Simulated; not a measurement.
Run report: Sn₂Ir, single-point calculation

The run: single-point calculation of Sn₂Ir (3 atoms in the cell). Method and program: DFT LDA, scalar-relativistic, plane waves, PAW, no spin polarisation.

The structure derives from an entry of the Crystallography Open Database. Figures and captions count atoms from 1; the log counts them from 0 in places.

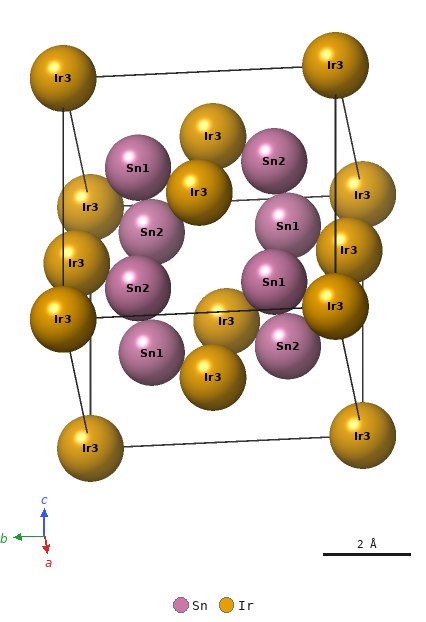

*The structure (spheres-only view of the cell 4 times as large as that of the calculation, set on its symmetry axes, seen at an oblique angle; atoms are numbered from 1 in the order of the input).*

The input:
```yaml
crystal:
  lattice:
    - [0.0, 3.169, 3.169]
    - [3.169, 0.0, 3.169]
    - [3.169, 3.169, 0.0]
  atoms:
    - { symbol: Sn, position: [0.25, 0.25, 0.25] }
    - { symbol: Sn, position: [0.75, 0.75, 0.75] }
    - { symbol: Ir, position: [0.0, 0.0, 0.0] }
basis:
  ecutwfc: 420
  fft_grid_basis: typed
kpoints:
  mp_grid: { grid: [10, 10, 10] }
hamiltonian:
  xc: lda
  pseudopotentials: { kind: paw }
scf:
  occupations: { method: gaussian, width: 0.05 }
output:
  forces: true
  stress: true
  eigenvalues: true
  bader: true
  write_density: true
  volumetric_format: npy
```

Hardware: 1 thread of Arm Neoverse N1, 98 GiB of memory available, shared host.

Launch command:
```bash
dft run input.yaml --threads 1 --pin off --max-ram 2560MiB --backend cpu --events-out ev --progress --plain --runs-dir out
```

What the program printed:
```
Engine: dft, aarch64-unknown-linux-gnu
Pseudopotentials: kind: paw
Pseudopotential: Sn, paw, valence charge 14, recommended cutoff 420 eV (normal), Sn.paw
Pseudopotential: Ir, paw, valence charge 17, recommended cutoff 420 eV (normal), Ir.paw
Functional definition: SPW92
  exchange = slater_x
  correlation = pw_c
Crystal: 3 atoms, lattice volume = 63.650 Å³
Basis set: ecut = 420 eV, 1243 PW (Γ)
Bands: 27, of which v1, the nominal top of the filled ones, is band 23 counted from 1 (22 counted from 0)
Symmetry: 48 space group operations
Space group: Fm-3m (ITA 225), of the structure as read, at distance tolerance 4.0e-5 Å
k-points: 47 of 1000
Non-local potential: Sn, projectors of the file, l = 0: 2, l = 1: 2, l = 2: 2, l = 3: 2
Non-local potential: Ir, projectors of the file, l = 0: 3, l = 1: 2, l = 2: 2, l = 3: 1
PAW form: soft (Blöchl's): semilocal exchange-correlation on the pseudo side does not see the compensation charge
PAW frozen core: Sn, regenerated for the run's functional, and the local potential with it (the file was generated under x = pbe(κ = 0.804, μ = 0.2195149727645171), c = pbe(β = 0.06672455060314922))
PAW frozen core: Ir, regenerated for the run's functional, and the local potential with it (the file was generated under x = pbe(κ = 0.804, μ = 0.2195149727645171), c = pbe(β = 0.06672455060314922))
PAW one-centre angular grid: Sn, 590 points (default); XC on 64 Gauss nodes
PAW one-centre angular grid: Ir, 590 points (default); XC on 64 Gauss nodes
Initial density: superposition of atomic densities (neutral atoms: chi_scale 0, normalization atom), corrected by the library's trained network
Initial wavefunctions: pseudopotential atomic-orbital guess
Functional: x = slater, c = lda
SCF iter   1: F=—  HF=-23423.349291 eV  |F-HF|=—  |Δ(HF+E_count)|=         —  Δρ=8.25e-3  dr2=1.86e-2  ethr=1.77e-3  ⟨swp⟩=6.1  Hψ=5455  notcnv=0
preconditioner: auto → LDOS  [metal: Δε(μ)=0.039 eV  Ē_g=16.881 eV  σ=0.050 eV  W_gap=0.40  n_scr=14 (ndim 8)  ℏωp=28.3 eV  f_vac=0.036  D(μ)=2.51/eV (n_scr^D=14)  β→1.0]
SCF iter   2: F=—  HF=-23423.346358 eV  |F-HF|=—  |Δ(HF+E_count)|=   2.93e-3  Δρ=3.29e-3  dr2=5.43e-3  ethr=4.13e-5  ⟨swp⟩=2.0  Hψ=2705  notcnv=0  defer=21
SCF iter   3: F=—  HF=-23423.343404 eV  |F-HF|=—  |Δ(HF+E_count)|=   2.95e-3  Δρ=6.83e-4  dr2=1.57e-4  ethr=1.21e-5  ⟨swp⟩=2.0  Hψ=2308  notcnv=0  defer=21
SCF iter   4: F=—  HF=-23423.343358 eV  |F-HF|=—  |Δ(HF+E_count)|=   4.62e-5  Δρ=9.32e-5  dr2=3.42e-6  ethr=3.48e-7  ⟨swp⟩=2.1  Hψ=1836  notcnv=0  defer=21
SCF iter   5: F=—  HF=-23423.343359 eV  |F-HF|=—  |Δ(HF+E_count)|=   1.32e-6  Δρ=1.75e-5  dr2=1.73e-7  ethr=7.60e-9  ⟨swp⟩=2.0  Hψ=1629  notcnv=0  defer=21
SCF iter   6: F=-23423.343359 eV  HF=-23423.343359 eV  |F-HF|=2.28e-9  |Δ(HF+E_count)|=   3.40e-8  Δρ=3.26e-6  dr2=5.63e-9  ethr=2.22e-10  ⟨swp⟩=6.6  Hψ=4893  notcnv=0
SCF 1 converged in 6 iterations: F = -23423.343359 eV  dr2 = 5.63e-9
  greatest PAW one-centre occupation: 1.000 electrons in one spin orbital (limit 2), on the Ir atom at site 2 (counted from 0), in its partial waves of l = 0
SCF converged after 6 iterations
Free energy (F): -23423.343359 eV
Harris-Foulkes:  -23423.343359 eV  (|F-HF|=2.28e-9)
Internal energy: -23423.340189 eV  (E = F + TS)
E sigma→0 (E₀):  -23423.341774 eV
Entropy (-TS):   -0.003170 eV (-1.057 meV/atom)
Fermi energy:    14.459523 eV
--- Per-component energies (eV) ---
  E_band       = -315.485232
  E_kinetic    = 1005.570190
  E_local      = -3274.935330  (includes V_loc(G=0)·N_el)
  E_nonlocal   = 26.394300
  E_hartree    = 1692.122773
  E_xc         = -1025.090770
  E_vxc        = -498.435991  (∫ρ·V_xc dr)
  E_paw        = -16949.296562  (= ΣΔE_a)
  E_vpaw       = -958.322440  (= ΣTr[D̂ρ^β])
  E_aug_tail   = 0.000050  (compensation charges beyond the density's cutoff)
  E_ewald      = -4899.366238
  E_core_change = 1.261399  (= ΣΔE_core)
  E_smearing   = -0.003170  (= −TS)
  E_closure    = -0.000000  (closes the sum)
  Σ components = -23423.343359   (vs F -23423.343359, Δ=0.00e0)
--- Forces (eV/Å), atoms counted from 1 ---
  atom   1  Sn     0.00000000     0.00000000     0.00000000
  atom   2  Sn     0.00000000    -0.00000000     0.00000000
  atom   3  Ir    -0.00000000     0.00000000     0.00000000
  max |Σ_I F_I| component: 3.70e-17 eV/Å
--- Stress (GPa, compression-positive) ---
       -2.116842       0.000000      -0.000000
       -0.000000      -2.116842       0.000000
        0.000000      -0.000000      -2.116842
  P = ⅓ Tr σ = -2.1168 GPa (-21.168 kbar)
--- Band table (eV; the first three rows and the last of 47) ---
  k-point 0: bands = ["-77.1312", "-33.9920", "-33.9920", "-33.9920", "-6.9713", "-6.9713", "-6.8504", "-6.8504", "-6.8504", "-6.6890", "-6.6890", "-6.6890", "-6.5534", "-6.5534", "2.8596", "10.0617", "10.0617", "10.0617", "12.0778", "12.3457", "12.3457", "18.0629", "18.0629", "18.0629", "18.3872", "18.3872", "18.3872"]
  k-point 1: bands = ["-77.1311", "-33.9921", "-33.9920", "-33.9920", "-6.9612", "-6.9612", "-6.8497", "-6.8464", "-6.8464", "-6.6927", "-6.6927", "-6.6911", "-6.5640", "-6.5640", "2.9837", "9.5457", "10.1256", "10.1256", "12.2977", "12.2977", "12.6579", "16.3800", "17.3685", "17.3685", "18.3729", "18.5717", "18.5717"]
  k-point 2: bands = ["-77.1311", "-33.9925", "-33.9920", "-33.9920", "-6.9320", "-6.9320", "-6.8452", "-6.8346", "-6.8346", "-6.7035", "-6.7035", "-6.6995", "-6.5947", "-6.5947", "3.3496", "8.6492", "10.2950", "10.2950", "12.2019", "12.2019", "13.5314", "14.7194", "16.4273", "16.4273", "17.8211", "18.6125", "18.6125"]
  k-point 46: bands = ["-77.1311", "-33.9931", "-33.9927", "-33.9922", "-6.8947", "-6.8602", "-6.8492", "-6.8029", "-6.7658", "-6.7625", "-6.7399", "-6.7056", "-6.6784", "-6.6286", "6.5014", "6.8744", "8.6364", "9.7945", "11.9007", "11.9885", "11.9900", "12.4632", "13.5974", "17.0492", "18.7237", "19.2964", "21.1492"]
--- Bader charges: 3 sites ---
  site symbol  charge [e]  shift [e]
     0     Sn      0.6307     0.0008
     1     Sn      0.6307     0.0008
     2     Ir     -1.2614     0.0017
  estimated error of the sums over rays = 2.2e-4 e
```

Key numbers:

```csv
quantity,value
outcome,converged
space group (tolerance 0.01 Å),Fm-3m (225)
electrons treated,45
free energy,−23423.3434 eV
Fermi energy,14.460 eV
gap on the k-point mesh,none (metallic)
pressure,−2.12 GPa
largest force (length of the vector),under 0.001 eV/Å
wall time,40 s
peak memory,0.34 GiB
```

Remarks:

Spin–orbit coupling is left out, which matters for Ir.
